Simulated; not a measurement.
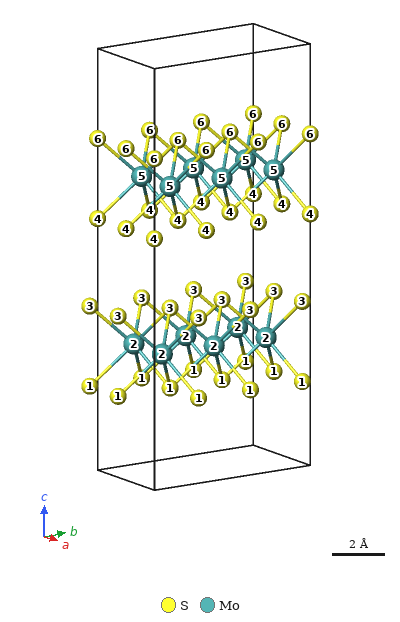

**Figure 1.** The structure as given in the input (ball-and-stick view of the 2 × 3 repeat of the cell, with the vacuum cut short, seen slightly off an axis; bonded neighbours outside the cell are drawn too; atoms are numbered from 1 in the order of the input). Near neighbours in the crystal (not all of them lie inside the picture): S has 3 Mo at 2.39 Å; Mo has 6 S at 2.39 Å.

**Single-point calculation, with input and output: MoS2**

- system: MoS2 (slab, 6 atoms in the cell)
- method: DFT, PBEsol, plane waves, PAW, no spin polarisation

The structure derives from an entry of the Crystallography Open Database. Figures and captions count atoms from 1; the log counts them from 0 in places.

The input:
```yaml
crystal:
  lattice:
    - [3.1431208302, 0.0, 0.0]
    - [-1.5715604151, 2.7220224861, 0.0]
    - [0.0, 0.0, 24.3995989249]
  atoms:
    - { symbol: S, position: [0.3333333333, 0.6666666667, 0.3073821018] }
    - { symbol: Mo, position: [0.6666666667, 0.3333333333, 0.3712528671] }
    - { symbol: S, position: [0.3333333333, 0.6666666667, 0.435101753] }
    - { symbol: S, position: [0.0, 0.0, 0.564898247] }
    - { symbol: Mo, position: [0.3333333333, 0.6666666667, 0.6287690123] }
    - { symbol: S, position: [0.0, 0.0, 0.6926178982] }
basis:
  ecutwfc: 420
kpoints:
  mp_grid: { grid: [9, 9, 1] }
hamiltonian:
  xc: pbesol
scf:
  occupations: { method: gaussian, width: 0.05 }
  lower_state_search: standard
output:
  forces: true
  eigenvalues: true
  stress: true
efield:
  axis: 3
  dipole_correction: true
  ramp_width: 0.04
```

Launched with:
```bash
dft run input.yaml --threads 1 --pin off --max-ram 2560MiB --backend cpu --events-out ev --progress --plain --runs-dir out
```

Log:
```
Engine: dft, x86_64-unknown-linux-gnu
Pseudopotentials: kind: paw
Pseudopotential: S, paw, valence charge 6, recommended cutoff 420 eV (normal), S.paw
Pseudopotential: Mo, paw, valence charge 14, recommended cutoff 420 eV (normal), Mo.paw
Functional definition: PBEsol
  exchange = pbesol_x
  correlation = pbesol_c
Crystal: 6 atoms, lattice volume = 208.754 Å³
Basis set: ecut = 420 eV, 4029 PW (Γ), exchange–correlation on 48×48×360 points (8 copies of the dense FFT grid, shifted against one another)
Bands: 32, of which v1, the nominal top of the filled ones, is band 26 counted from 1 (25 counted from 0)
Symmetry: 6 space group operations
Space group: P3m1 (ITA 156), of the structure as read, at distance tolerance 5.9e-5 Å
k-points: 12 of 81 (time reversal used)
Non-local potential: S, projectors of the file, l = 0: 2, l = 1: 2, l = 2: 2
Non-local potential: Mo, projectors of the file, l = 0: 3, l = 1: 2, l = 2: 2, l = 3: 1
PAW form: soft (Blöchl's): semilocal exchange-correlation on the pseudo side does not see the compensation charge
PAW frozen core: S, regenerated for the run's functional, and the local potential with it (the file was generated under x = pbe(κ = 0.804, μ = 0.2195149727645171), c = pbe(β = 0.06672455060314922))
PAW frozen core: Mo, regenerated for the run's functional, and the local potential with it (the file was generated under x = pbe(κ = 0.804, μ = 0.2195149727645171), c = pbe(β = 0.06672455060314922))
PAW one-centre angular grid: S, 110 points (default); XC on 64 Gauss nodes
PAW one-centre angular grid: Mo, 590 points (default); XC on 64 Gauss nodes
Initial density: superposition of atomic densities (neutral atoms: chi_scale 0, normalization atom), corrected by the library's trained network
Initial wavefunctions: pseudopotential atomic-orbital guess
Functional: x = pbesol(κ = 0.804, μ = 0.12345679012345678), c = pbesol(β = 0.046)
SCF iter   1: F=—  HF=-13340.310432 eV  |F-HF|=—  |Δ(HF+E_count)|=         —  Δρ=5.26e-3  dr2=1.06e-1  ethr=1.77e-3  p=0.000 e·Å  D=2.93e-4 V/Å  ΔV_dip=-0.01 eV  dr2_dipole=8.74e-6  V_vac-E_F(+/−)=4.97/4.98 eV  ⟨swp⟩=9.4  Hψ=2121  notcnv=0
efield: sawtooth ramp at fractional position 0.9800 (placed from the atoms, in the widest stretch of the axis that holds none; the zero of the levels goes with the place), width 0.0400; the density the first Hamiltonian is built on has a dipole p = 0.000 e·Å; the dipole correction subtracts the counter field D = 2.93e-4 V/Å, which shifts the + side's vacuum level by -0.01 eV against the − side's; the planar-averaged density in the ramp window peaks in size at 6.5e-5 e/Å³
preconditioner: auto → none  [insulator: Δε(μ)=1.343 eV  Ē_g=7.812 eV  σ=0.050 eV  W_gap=1.00  n_scr=16 (ndim 8)  ℏωp=15.4 eV  f_vac=0.481  D(μ)=0.00/eV (n_scr^D=0)  ε∞_Penn≈4.9]
SCF iter   2: F=—  HF=-13340.424878 eV  |F-HF|=—  |Δ(HF+E_count)|=   1.14e-1  Δρ=8.28e-3  dr2=1.21e0  ethr=2.05e-4  p=0.003 e·Å  D=2.24e-3 V/Å  ΔV_dip=-0.05 eV  dr2_dipole=3.96e-7  V_vac-E_F(+/−)=5.18/5.24 eV  ⟨swp⟩=3.8  Hψ=876  notcnv=0  defer=23  recentre
SCF iter   3: F=—  HF=-13340.306882 eV  |F-HF|=—  |Δ(HF+E_count)|=   1.18e-1  Δρ=3.48e-3  dr2=4.39e-2  ethr=2.05e-4  p=0.001 e·Å  D=1.16e-3 V/Å  ΔV_dip=-0.03 eV  dr2_dipole=7.87e-7  V_vac-E_F(+/−)=4.88/4.91 eV  ⟨swp⟩=4.8  Hψ=932  notcnv=0  defer=20
SCF iter   4: F=—  HF=-13340.307440 eV  |F-HF|=—  |Δ(HF+E_count)|=   5.58e-4  Δρ=2.13e-3  dr2=7.66e-3  ethr=8.44e-5  p=0.002 e·Å  D=1.58e-3 V/Å  ΔV_dip=-0.04 eV  dr2_dipole=1.34e-6  V_vac-E_F(+/−)=4.97/5.01 eV  ⟨swp⟩=1.8  Hψ=498  notcnv=0  defer=17
SCF iter   5: F=—  HF=-13340.309856 eV  |F-HF|=—  |Δ(HF+E_count)|=   2.42e-3  Δρ=6.24e-4  dr2=2.84e-4  ethr=1.47e-5  p=0.003 e·Å  D=2.25e-3 V/Å  ΔV_dip=-0.05 eV  dr2_dipole=3.65e-6  V_vac-E_F(+/−)=4.88/4.93 eV  ⟨swp⟩=2.0  Hψ=522  notcnv=0  defer=17
SCF iter   6: F=—  HF=-13340.310181 eV  |F-HF|=—  |Δ(HF+E_count)|=   3.26e-4  Δρ=2.25e-4  dr2=4.88e-4  ethr=5.45e-7  p=0.000 e·Å  D=2.24e-4 V/Å  ΔV_dip=-0.01 eV  dr2_dipole=2.38e-4  V_vac-E_F(+/−)=4.89/4.90 eV  ⟨swp⟩=3.2  Hψ=744  notcnv=0  defer=17
SCF iter   7: F=—  HF=-13340.310170 eV  |F-HF|=—  |Δ(HF+E_count)|=   1.12e-5  Δρ=1.51e-4  dr2=2.76e-4  ethr=5.45e-7  p=0.004 e·Å  D=3.31e-3 V/Å  ΔV_dip=-0.08 eV  dr2_dipole=1.41e-4  V_vac-E_F(+/−)=4.86/4.94 eV  ⟨swp⟩=2.0  Hψ=517  notcnv=0  defer=17
SCF iter   8: F=—  HF=-13340.310135 eV  |F-HF|=—  |Δ(HF+E_count)|=   3.53e-5  Δρ=6.59e-5  dr2=3.95e-5  ethr=5.30e-7  p=0.003 e·Å  D=2.43e-3 V/Å  ΔV_dip=-0.06 eV  dr2_dipole=1.95e-5  V_vac-E_F(+/−)=4.86/4.92 eV  ⟨swp⟩=1.8  Hψ=428  notcnv=0  defer=16
SCF iter   9: F=—  HF=-13340.310011 eV  |F-HF|=—  |Δ(HF+E_count)|=   1.23e-4  Δρ=1.94e-5  dr2=1.66e-6  ethr=7.60e-8  p=0.002 e·Å  D=2.02e-3 V/Å  ΔV_dip=-0.05 eV  dr2_dipole=3.83e-7  V_vac-E_F(+/−)=4.87/4.92 eV  ⟨swp⟩=2.0  Hψ=464  notcnv=0  defer=16
SCF iter  10: F=—  HF=-13340.310011 eV  |F-HF|=—  |Δ(HF+E_count)|=   1.06e-7  Δρ=9.54e-6  dr2=3.36e-7  ethr=3.18e-9  p=0.002 e·Å  D=1.93e-3 V/Å  ΔV_dip=-0.05 eV  dr2_dipole=2.07e-11  V_vac-E_F(+/−)=4.87/4.91 eV  ⟨swp⟩=2.7  Hψ=640  notcnv=0  defer=17
SCF iter  11: F=-13340.310011 eV  HF=-13340.310011 eV  |F-HF|=1.16e-8  |Δ(HF+E_count)|=   3.97e-9  Δρ=3.97e-6  dr2=1.98e-8  ethr=1.92e-10  p=0.002 e·Å  D=1.94e-3 V/Å  ΔV_dip=-0.05 eV  dr2_dipole=1.42e-9  V_vac-E_F(+/−)=4.87/4.91 eV  ⟨swp⟩=11.1  Hψ=1827  notcnv=0
SCF 1 converged in 11 iterations: F = -13340.310011 eV  dr2 = 1.98e-8
  greatest PAW one-centre occupation: 0.999 electrons in one spin orbital (limit 2), on the Mo atom at site 4 (counted from 0), in its partial waves of l = 0
```

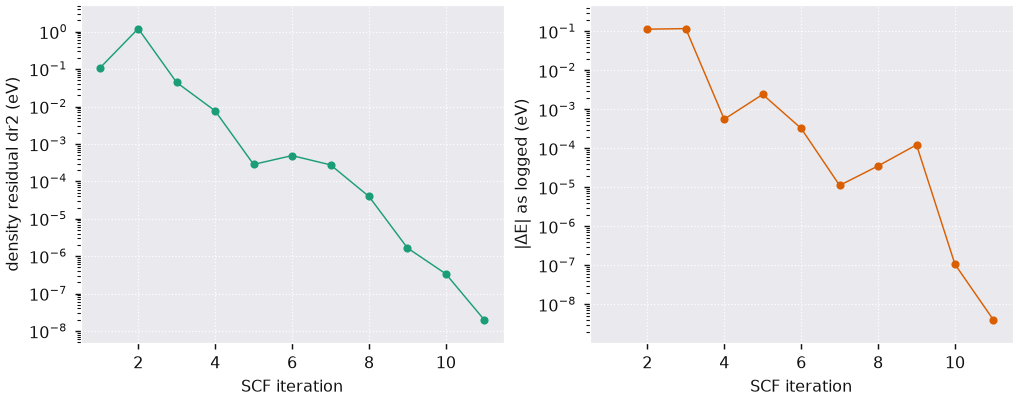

**Figure 2.** Convergence of the self-consistent field: density residual dr2 and size of the energy change against the SCF iteration. The residual comes down, with one marked jump up, by a factor of about 10, at step 2.

```
SCF converged after 11 iterations
Free energy (F): -13340.310011 eV
Harris-Foulkes:  -13340.310011 eV  (|F-HF|=1.16e-8)
Internal energy: -13340.310011 eV  (E = F + TS)
E sigma→0 (E₀):  -13340.310011 eV
Fermi energy:    3.368344 eV
Dipole field:    D = 0.001885 V/Å  (p = 0.002175 e·Å, saw-weighted, corrected)
Work function:   Φ+ = 4.8681 eV   Φ− = 4.9141 eV
Levels:          The Fermi level and band energies are counted from a zero that moves with the ramp; work functions are not
--- Per-component energies (eV) ---
  E_band       = -724.388940
  E_kinetic    = 1313.161682
  E_local      = -35852.286572  (includes V_loc(G=0)·N_el)
  E_nonlocal   = 402.830592
  E_hartree    = 17265.306915
  E_xc         = -751.449853
  E_vxc        = -809.236247  (∫ρ·V_xc dr)
  E_paw        = -8623.827819  (= ΣΔE_a)
  E_vpaw       = -309.470620  (= ΣTr[D̂ρ^β])
  E_aug_tail   = 0.000063  (compensation charges beyond the density's cutoff)
  E_efield     = 0.000002  (sawtooth field / dipole correction)
  E_vefield    = -0.000010  (∫n·V_field dr)
  E_ewald      = 12905.288582
  E_core_change = 0.666396  (= ΣΔE_core)
  E_smearing   = -0.000000  (= −TS)
  E_closure    = 0.000000  (closes the sum)
  Σ components = -13340.310011   (vs F -13340.310011, Δ=0.00e0)
--- Forces (eV/Å), atoms counted from 1 ---
  atom   1  S      0.00000000     0.00000000     0.01359520
  atom   2  Mo    -0.00000000     0.00000000    -0.01377016
  atom   3  S     -0.00000000     0.00000000     0.00039549
  atom   4  S      0.00000000     0.00000000     0.00140141
  atom   5  Mo     0.00000000     0.00000000     0.01051416
  atom   6  S      0.00000000     0.00000000    -0.01203709
  max |Σ_I F_I| component: 9.90e-5 eV/Å
--- Stress (GPa, compression-positive) ---
       -0.071840      -0.000000      -0.000000
       -0.000000      -0.071840      -0.000000
       -0.000000       0.000000      -0.032647
  P = ⅓ Tr σ = -0.0588 GPa (-0.588 kbar)
--- Band table (eV; the first three rows and the last of 12) ---
  k-point 0: bands = ["-58.4390", "-58.3939", "-32.6454", "-32.6001", "-32.3814", "-32.3814", "-32.3365", "-32.3365", "-12.0009", "-11.8859", "-10.6653", "-10.4854", "-3.7287", "-3.2848", "-0.3566", "-0.3566", "-0.3115", "-0.3115", "-0.0566", "0.7991", "0.7991", "0.8454", "0.8454", "0.9146", "2.0334", "2.6775", "5.1414", "5.1414", "5.1980", "5.1980", "5.4181", "5.4181"]
  k-point 1: bands = ["-58.4338", "-58.3887", "-32.6352", "-32.5898", "-32.4332", "-32.3931", "-32.3882", "-32.3482", "-11.8080", "-11.6939", "-10.5818", "-10.4112", "-3.5171", "-3.0763", "-0.7608", "-0.7157", "-0.5300", "-0.1563", "-0.1107", "-0.0375", "0.5070", "0.5548", "1.0234", "1.4208", "1.9925", "2.4644", "4.9186", "4.9455", "4.9913", "5.1117", "5.1896", "5.2773"]
  k-point 2: bands = ["-58.4205", "-58.3754", "-32.6091", "-32.5638", "-32.5623", "-32.5174", "-32.4226", "-32.3776", "-11.2816", "-11.1724", "-10.3546", "-10.2105", "-3.0890", "-2.7108", "-1.5044", "-1.4451", "-1.2897", "-1.0066", "-0.0847", "-0.0342", "0.3659", "0.4146", "0.8697", "1.2546", "1.6246", "1.7699", "4.3406", "4.7080", "4.7890", "4.8844", "5.0929", "5.3515"]
  k-point 11: bands = ["-58.3884", "-58.3433", "-32.7053", "-32.6604", "-32.6555", "-32.6106", "-32.5462", "-32.5009", "-9.6518", "-9.6227", "-9.6083", "-9.5761", "-3.3263", "-3.2849", "-2.4769", "-2.4205", "-1.9325", "-1.9185", "-1.2974", "-1.2950", "-0.6829", "-0.6407", "0.0701", "0.1562", "2.2608", "2.3111", "4.0604", "4.1045", "5.2862", "5.2980", "5.9878", "6.0210"]
```

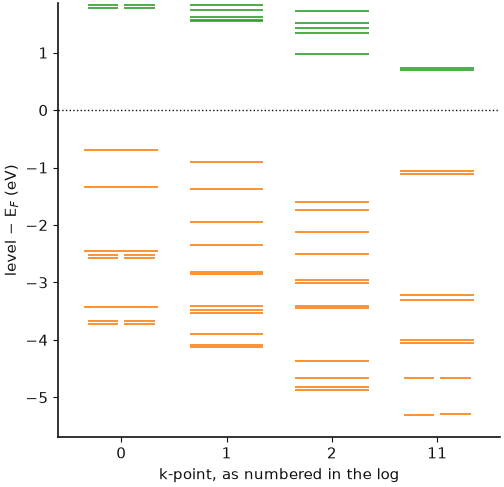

**Figure 3.** Kohn–Sham levels near the Fermi level (dotted) at the few k-points that the log prints; levels within 0.02 eV of each other stand side by side. Among these points the highest filled and lowest empty levels are 1.38 eV apart, which is the gap on the mesh.

Summary:

```csv
quantity,value
outcome,converged
electrons treated,52
free energy,−13340.3100 eV
Fermi energy,3.368 eV
gap on the k-point mesh,1.38 eV
largest force (length of the vector),0.014 eV/Å
hardware,"1 thread of AMD EPYC (Zen 3), 189 GiB of memory available, shared host"
wall time,22 s
peak memory,0.43 GiB
```

Remarks:

Settings chosen away from the usual ones: scf.lower_state_search set to standard.
